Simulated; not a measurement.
# 4,4'-biphenylene with thiolate ends, between Au (111) faces with adatoms

Where do the molecule's levels lie against the Fermi level, and what passes?

The experiment to be reproduced. For 4,4'-dibenzenedithiol between gold the thermopower was measured as +12.9 μV/K at room temperature (Reddy et al., Science (2007), as cited in arXiv:1509.02817).

Calculated with an electronic-structure code; DFT PBE, plane waves, PAW; relaxation of a junction, electrodes held but for their tips, in the first sound run; inputs show where later runs differ.

**1. The starting structure**

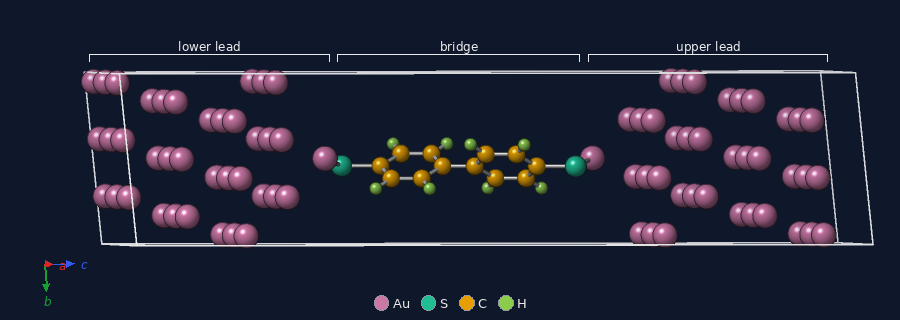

The cell as given, from the side, with the c axis across the page (gold pink, sulfur teal, carbon orange, hydrogen green).

The cell holds 96 atoms: 74 Au, 2 S, 12 C and 8 H. Cell: a = 8.825 Å, b = 8.825 Å, c = 33.433 Å, α = 90.0°, β = 90.0°, γ = 60.0°. Electrodes: Au (111) 3x3 face with an adatom; the apex atoms were set 12.153 Å apart; the free molecule is Sc1ccc(-c2ccc(S)cc2)cc1. Regions: lower lead, 37 atoms (37 Au); bridge, 22 atoms (2 S, 12 C and 8 H); upper lead, 37 atoms (37 Au). The structure is stacked along c, and the current runs across the ab planes.

**2. Relaxing the junction**

The bridge and the electrodes' tips relax, while 72 atoms stay at the lead's spacing, so that the ends still repeat as a lead.

File input.yaml:

```yaml
crystal:
  lattice:
    - [8.8246926292, 0.0, 0.0]
    - [4.4123463146, 7.6424079975, 0.0]
    - [0.0, 0.0, 33.4332363422]
  atoms:
    - { symbol: Au, position: [0.722222222, 0.722222222, 0.0] }
    - { symbol: Au, position: [0.722222222, 0.055555556, 0.0] }
    - { symbol: Au, position: [0.722222222, 0.388888889, 0.0] }
    - { symbol: Au, position: [0.055555556, 0.722222222, 0.0] }
    - { symbol: Au, position: [0.055555556, 0.055555556, 0.0] }
    - { symbol: Au, position: [0.055555556, 0.388888889, 0.0] }
    - { symbol: Au, position: [0.388888889, 0.722222222, 0.0] }
    - { symbol: Au, position: [0.388888889, 0.055555556, 0.0] }
    - { symbol: Au, position: [0.388888889, 0.388888889, 0.0] }
    - { symbol: Au, position: [0.833333333, 0.833333333, 0.071838009] }
    - { symbol: Au, position: [0.833333333, 0.166666667, 0.071838009] }
    - { symbol: Au, position: [0.833333333, 0.5, 0.071838009] }
    - { symbol: Au, position: [0.166666667, 0.833333333, 0.071838009] }
    - { symbol: Au, position: [0.166666667, 0.166666667, 0.071838009] }
    - { symbol: Au, position: [0.166666667, 0.5, 0.071838009] }
    - { symbol: Au, position: [0.5, 0.833333333, 0.071838009] }
    - { symbol: Au, position: [0.5, 0.166666667, 0.071838009] }
    - { symbol: Au, position: [0.5, 0.5, 0.071838009] }
    - { symbol: Au, position: [0.944444444, 0.944444444, 0.143676017] }
    - { symbol: Au, position: [0.944444444, 0.277777778, 0.143676017] }
    - { symbol: Au, position: [0.944444444, 0.611111111, 0.143676017] }
    - { symbol: Au, position: [0.277777778, 0.944444444, 0.143676017] }
    - { symbol: Au, position: [0.277777778, 0.277777778, 0.143676017] }
    - { symbol: Au, position: [0.277777778, 0.611111111, 0.143676017] }
    - { symbol: Au, position: [0.611111111, 0.944444444, 0.143676017] }
    - { symbol: Au, position: [0.611111111, 0.277777778, 0.143676017] }
    - { symbol: Au, position: [0.611111111, 0.611111111, 0.143676017] }
    - { symbol: Au, position: [0.055555556, 0.055555556, 0.215514026] }
    - { symbol: Au, position: [0.055555556, 0.388888889, 0.215514026] }
    - { symbol: Au, position: [0.055555556, 0.722222222, 0.215514026] }
[... 60 atom lines left out ...]
    - { symbol: Au, position: [0.944444444, 0.611111111, 0.928161991] }
    - { symbol: Au, position: [0.944444444, 0.944444444, 0.928161991] }
    - { symbol: Au, position: [0.944444444, 0.277777778, 0.928161991] }
    - { symbol: Au, position: [0.277777778, 0.611111111, 0.928161991] }
    - { symbol: Au, position: [0.277777778, 0.944444444, 0.928161991] }
    - { symbol: Au, position: [0.277777778, 0.277777778, 0.928161991] }
kpoints:
  mp_grid: { grid: [2, 2, 1] }
scf:
  occupations: { method: fermi_dirac, width: 0.1 }
hamiltonian:
  xc: pbe
relax:
  constraints:
    - { sites: [0, 1, 2, 3, 4, 5, 6, 7, 8, 9, 10, 11, 12, 13, 14, 15, 16, 17, 18, 19, 20, 21, 22, 23, 24, 25, 26, 27, 28, 29, 30, 31, 32, 33, 34, 35, 60, 61, 62, 63, 64, 65, 66, 67, 68, 69, 70, 71, 72, 73, 74, 75, 76, 77, 78, 79, 80, 81, 82, 83, 84, 85, 86, 87, 88, 89, 90, 91, 92, 93, 94, 95] }
  f_tol: 0.05
  max_steps: 35
```

Launch:

```
$ dft run input.yaml --threads 16 --pin off --max-ram 61440MiB --backend cuda --events-out ev --progress --plain --runs-dir out
```

Numbers of over 12 decimals in the logs are rounded to 6 here.

What it wrote:

```text
Engine: dft, aarch64-unknown-linux-gnu
Pseudopotentials: kind: paw
Pseudopotential: Au, paw, valence charge 19, recommended cutoff 420 eV (normal), Au.paw
Pseudopotential: S, paw, valence charge 6, recommended cutoff 420 eV (normal), S.paw
Pseudopotential: C, paw, valence charge 4, recommended cutoff 420 eV (normal), C.paw
Pseudopotential: H, paw, valence charge 1, recommended cutoff 420 eV (normal), H.paw
Functional definition: PBE
  parameter kappa = 0.804
  parameter beta = 0.066725
  exchange = pbe_x(kappa = kappa, mu = beta*pi^2/3)
  correlation = pbe_c(beta = beta)
[...]
Crystal: 96 atoms, lattice volume = 2254.801 Å³
Basis set: ecut = 420 eV, 44061 PW (Γ), exchange–correlation on 120×120×450 points (8 copies of the dense FFT grid, shifted against one another)
Bands: 885, of which v1, the nominal top of the filled ones, is band 737 counted from 1 (736 counted from 0)
Symmetry: 1 space group operations
Space group: P1 (ITA 1), of the structure as read, at distance tolerance 1.3e-4 Å
k-points: 4
Non-local potential: Au, projectors of the file, l = 0: 3, l = 1: 2, l = 2: 2, l = 3: 1
Non-local potential: S, projectors of the file, l = 0: 2, l = 1: 2, l = 2: 2
Non-local potential: C, projectors of the file, l = 0: 2, l = 1: 2, l = 2: 1
Non-local potential: H, projectors of the file, l = 0: 2, l = 1: 1
PAW form: soft (Blöchl's): semilocal exchange-correlation on the pseudo side does not see the compensation charge
PAW one-centre angular grid: Au, 590 points (default); XC on 64 Gauss nodes
PAW one-centre angular grid: S, 110 points (default); XC on 64 Gauss nodes
PAW one-centre angular grid: C, 110 points (default); XC on 64 Gauss nodes
PAW one-centre angular grid: H, 110 points (default); XC on 64 Gauss nodes
Initial density: superposition of atomic densities (neutral atoms: chi_scale 0, normalization atom), corrected by the library's trained network
Initial wavefunctions: pseudopotential atomic-orbital guess
[...]
Functional: x = pbe(κ = 0.804, μ = 0.219515), c = pbe(β = 0.066725)
SCF iter   1: F=—  HF=-977983.416882 eV  |F-HF|=—  |Δ(HF+E_count)|=         —  Δρ=4.49e-3  dr2=2.01e1  ethr=1.77e-3  ⟨swp⟩=6.0  Hψ=13319  notcnv=0  defer=234
preconditioner: auto → LDOS  [metal: Δε(μ)=0.106 eV  Ē_g=9.118 eV  σ=0.100 eV  W_gap=0.25  n_scr=638 (ndim 8)  ℏωp=23.2 eV  f_vac=0.313  D(μ)=40.32/eV (n_scr^D=228)  β→1.0]
SCF iter   2: F=—  HF=-977983.570633 eV  |F-HF|=—  |Δ(HF+E_count)|=   1.54e-1  Δρ=8.08e-3  dr2=2.28e1  ethr=1.36e-3  ⟨swp⟩=1.5  Hψ=4081  notcnv=0  defer=421
[...]
SCF iter   9: F=-977982.906475 eV  HF=-977982.906515 eV  |F-HF|=3.94e-5  |Δ(HF+E_count)|=   5.13e-6  Δρ=1.46e-5  dr2=4.10e-5  ethr=4.24e-9  ⟨swp⟩=4.0  Hψ=8270  notcnv=0
SCF 1 converged in 9 iterations: F = -977982.906475 eV  dr2 = 4.10e-5
  greatest PAW one-centre occupation: 1.000 electrons in one spin orbital (limit 2), on the Au atom at site 34 (counted from 0), in its partial waves of l = 0
relax step   1: F+E_penalty+E_count = -977982.90647516 eV  Δ(F+E_penalty+E_count) = +0.000e0 eV  max|allowed force component| = 9.144e-1 eV/Å  Δτ_max = 0.0000 Å  (9 SCF iters, dr2 threshold 6.25e-5 eV, accepted)
[...]
preconditioner: auto → LDOS  [metal: Δε(μ)=0.060 eV  Ē_g=9.256 eV  σ=0.100 eV  W_gap=0.15  n_scr=638 (ndim 8)  ℏωp=23.2 eV  f_vac=0.314  D(μ)=38.52/eV (n_scr^D=228)  β→1.0]
[...]
SCF 2 converged in 6 iterations: F = -977983.031668 eV  dr2 = 4.64e-6
relax step   2: F+E_penalty+E_count = -977983.03166756 eV  Δ(F+E_penalty+E_count) = -1.252e-1 eV  max|allowed force component| = 9.128e-1 eV/Å  Δτ_max = 0.1959 Å  (6 SCF iters, dr2 threshold 5.23e-5 eV, accepted)
[...]
SCF 3 converged in 5 iterations: F = -977983.128484 eV  dr2 = 1.75e-5
relax step   3: F+E_penalty+E_count = -977983.12848392 eV  Δ(F+E_penalty+E_count) = -9.682e-2 eV  max|allowed force component| = 4.683e-1 eV/Å  Δτ_max = 0.0841 Å  (5 SCF iters, dr2 threshold 5.21e-5 eV, accepted)
[...]
relax step   4: F+E_penalty+E_count = -977983.16138405 eV  Δ(F+E_penalty+E_count) = -3.290e-2 eV  max|allowed force component| = 2.323e-1 eV/Å  Δτ_max = 0.1280 Å  (6 SCF iters, dr2 threshold 5.77e-5 eV, accepted)
[...]
relax step   7: F+E_penalty+E_count = -977983.22034907 eV  Δ(F+E_penalty+E_count) = -1.532e-2 eV  max|allowed force component| = 1.871e-1 eV/Å  Δτ_max = 0.1951 Å  (7 SCF iters, dr2 threshold 1.80e-5 eV, accepted)
[...]
relax step  12: F+E_penalty+E_count = -977983.28452189 eV  Δ(F+E_penalty+E_count) = -7.782e-3 eV  max|allowed force component| = 8.563e-2 eV/Å  Δτ_max = 0.1965 Å  (10 SCF iters, accepted)
[...]
relax step  17: F+E_penalty+E_count = -977983.29495160 eV  Δ(F+E_penalty+E_count) = -2.079e-6 eV  max|allowed force component| = 3.008e-2 eV/Å  Δτ_max = 0.0000 Å  (4 SCF iters, accepted)
[...]
relax step  22: F+E_penalty+E_count = -977983.30048514 eV  Δ(F+E_penalty+E_count) = -7.858e-4 eV  max|allowed force component| = 5.008e-2 eV/Å  Δτ_max = 0.1010 Å  (9 SCF iters, accepted)
[...]
SCF 25 converged in 8 iterations: F = -977983.303364 eV  dr2 = 8.31e-8
[...]
relax step  27: F+E_penalty+E_count = -977983.30558748 eV  Δ(F+E_penalty+E_count) = -1.371e-3 eV  max|allowed force component| = 4.087e-2 eV/Å  Δτ_max = 0.1091 Å  (8 SCF iters, accepted)
[...]
SCF 30 converged in 8 iterations: F = -977983.307385 eV  dr2 = 1.99e-8
[...]
- { symbol: Au, position: [0.501519, 0.500607, 0.279684] }
    - { symbol: S, position: [0.267746, 0.607397, 0.323573] }
    - { symbol: C, position: [0.322441, 0.679542, 0.366420] }
    - { symbol: C, position: [0.205299, 0.731603, 0.399076] }
    - { symbol: C, position: [0.258270, 0.752961, 0.436506] }
    - { symbol: C, position: [0.429001, 0.724671, 0.443067] }
    - { symbol: C, position: [0.534670, 0.698220, 0.409026] }
    - { symbol: C, position: [0.482989, 0.676364, 0.371558] }
    - { symbol: C, position: [0.500754, 0.693198, 0.483384] }
    - { symbol: C, position: [0.682274, 0.579741, 0.489372] }
    - { symbol: C, position: [0.748248, 0.507436, 0.526389] }
    - { symbol: C, position: [0.634095, 0.545177, 0.559270] }
    - { symbol: C, position: [0.456784, 0.676093, 0.554740] }
    - { symbol: C, position: [0.392116, 0.747867, 0.517648] }
    - { symbol: S, position: [0.717632, 0.416776, 0.601596] }
    - { symbol: H, position: [0.077294, 0.743013, 0.395072] }
    - { symbol: H, position: [0.171091, 0.777981, 0.461819] }
    - { symbol: H, position: [0.661764, 0.689403, 0.412380] }
    - { symbol: H, position: [0.568694, 0.649366, 0.345781] }
    - { symbol: H, position: [0.770881, 0.536825, 0.463837] }
    - { symbol: H, position: [0.887013, 0.412274, 0.529900] }
    - { symbol: H, position: [0.370075, 0.714879, 0.580664] }
    - { symbol: H, position: [0.253524, 0.844560, 0.514784] }
    - { symbol: Au, position: [0.496934, 0.505139, 0.648344] }
    - { symbol: Au, position: [0.277777778, 0.277778, 0.712648] }
    - { symbol: Au, position: [0.277777778, 0.611111, 0.712648] }
    - { symbol: Au, position: [0.277778, 0.944444, 0.712648] }
    - { symbol: Au, position: [0.611111111, 0.277778, 0.712648] }
    - { symbol: Au, position: [0.611111111, 0.611111, 0.712648] }
    - { symbol: Au, position: [0.611111111, 0.944444, 0.712648] }
    - { symbol: Au, position: [0.944444, 0.277778, 0.712648] }
    - { symbol: Au, position: [0.944444, 0.611111, 0.712648] }
    - { symbol: Au, position: [0.944444, 0.944444, 0.712648] }
    - { symbol: Au, position: [0.388888889, 0.388889, 0.784486] }
    - { symbol: Au, position: [0.388889, 0.722222, 0.784486] }
    - { symbol: Au, position: [0.388888889, 0.055555556, 0.784486] }
    - { symbol: Au, position: [0.722222, 0.388889, 0.784486] }
    - { symbol: Au, position: [0.722222, 0.722222, 0.784486] }
    - { symbol: Au, position: [0.722222, 0.055555556, 0.784486] }
    - { symbol: Au, position: [0.055556, 0.388889, 0.784486] }
    - { symbol: Au, position: [0.055556, 0.722222, 0.784486] }
    - { symbol: Au, position: [0.055556, 0.055555556, 0.784486] }
    - { symbol: Au, position: [0.5, 0.5, 0.856324] }
    - { symbol: Au, position: [0.500000, 0.833333, 0.856324] }
    - { symbol: Au, position: [0.5, 0.166667, 0.856324] }
    - { symbol: Au, position: [0.833333, 0.5, 0.856324] }
    - { symbol: Au, position: [0.833333, 0.833333, 0.856324] }
    - { symbol: Au, position: [0.833333, 0.166667, 0.856324] }
    - { symbol: Au, position: [0.166666667, 0.5, 0.856324] }
    - { symbol: Au, position: [0.166666667, 0.833333, 0.856324] }
    - { symbol: Au, position: [0.166666667, 0.166667, 0.856324] }
    - { symbol: Au, position: [0.611111111, 0.611111, 0.928162] }
    - { symbol: Au, position: [0.611111111, 0.944444, 0.928162] }
    - { symbol: Au, position: [0.611111111, 0.277778, 0.928162] }
    - { symbol: Au, position: [0.944444, 0.611111, 0.928162] }
    - { symbol: Au, position: [0.944444, 0.944444, 0.928162] }
    - { symbol: Au, position: [0.944444, 0.277778, 0.928162] }
    - { symbol: Au, position: [0.277777778, 0.611111, 0.928162] }
    - { symbol: Au, position: [0.277778, 0.944444, 0.928162] }
    - { symbol: Au, position: [0.277777778, 0.277778, 0.928162] }
```

Run time: 56 s. Hardware: 1 × NVIDIA GB200 with 16 threads of Arm Neoverse V2, shared host; peak memory 2 GiB.

The steps of the relaxation (22 of 30):

```
step  energy less that of the first step (eV)  largest force component (eV/Å)
   1                                   0.0000                          0.9144
   2                                  -0.1252                          0.9128
   4                                  -0.2549                          0.2323
   5                                  -0.2817                          0.1302
   7                                  -0.3139                          0.1871
   8                                  -0.3293                          0.1544
   9                                  -0.3438                          0.1803
  11                                  -0.3703                          0.0604
  12                                  -0.3780                          0.0856
  13                                  -0.3817                          0.1156
  15                                  -0.3861                          0.1084
  16                                  -0.3885                          0.0298
  18                                  -0.3897                          0.0589
  19                                  -0.3909                          0.0897
  20                                  -0.3920                          0.0563
  22                                  -0.3940                          0.0501
  23                                  -0.3950                          0.0722
  24                                  -0.3959                          0.0524
  26                                  -0.3977                          0.0526
  27                                  -0.3991                          0.0409
  29                                  -0.4002                          0.0511
  30                                  -0.4009                          0.0336
```

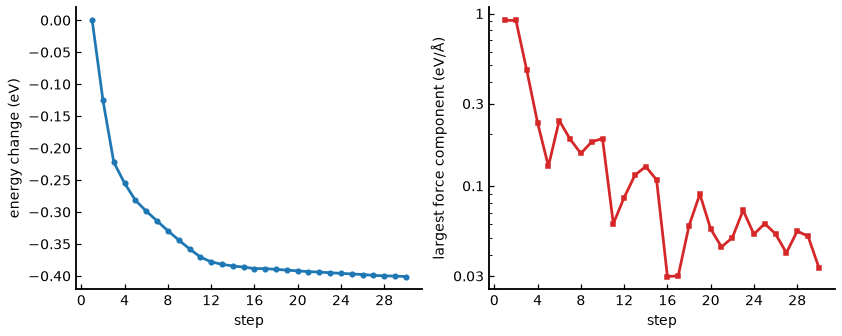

Energy and largest force along the relaxation.

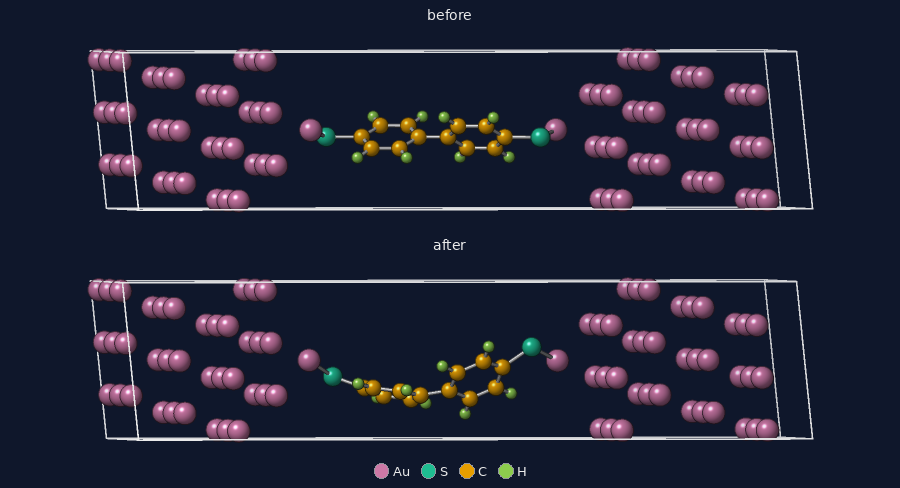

The structure before and after the relaxation, drawn at the same scale.

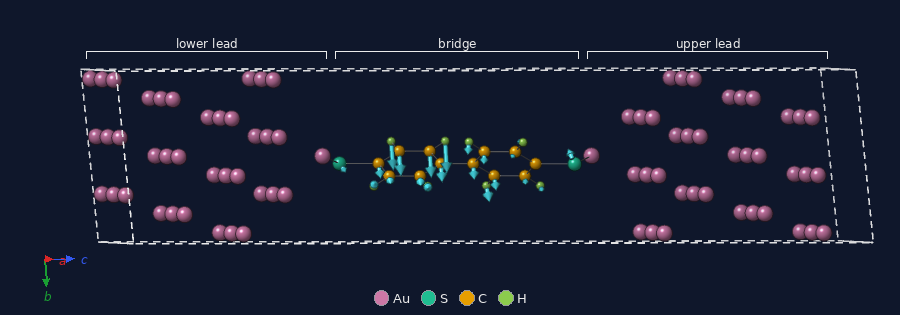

Displacements in the relaxation, scaled; the longest in the cell stands for 2.80 Å.

The atoms that moved most (Å):

```
atom     dx     dy      dz  length
 H53  0.454  2.762   0.079   2.800
 H52  0.387  2.482   0.123   2.515
 C41  0.523  2.130   0.034   2.193
 C40  0.483  1.966   0.081   2.026
 H59  0.774  1.295   0.115   1.513
 C42  0.639  1.370  -0.020   1.512
 C45  0.585  1.130  -0.038   1.273
 C39  0.551  1.027   0.044   1.166
```

Numbers from this step:

| Quantity | Value |
| --- | --- |
| energy at zero smearing | -977982.6591 eV |

The largest force component on a free atom ends at 0.034 eV/Å, under the limit of 0.05. The apex atoms end 12.33 Å apart, and their nearest bridge atoms lie at 2.31 Å (Au–S) and 2.31 Å (Au–S).

[end of part 1 of 3]

[Logs are printed without paths, hosts, clocks, repeated set-up lines and the standing remarks that a program may print on its own settings, such as how far it seeks lower states.]

[Hosts, paths, dates, database ids (printed as entryN), source tags and the programs' standing remarks are cut or masked in the printed files.]
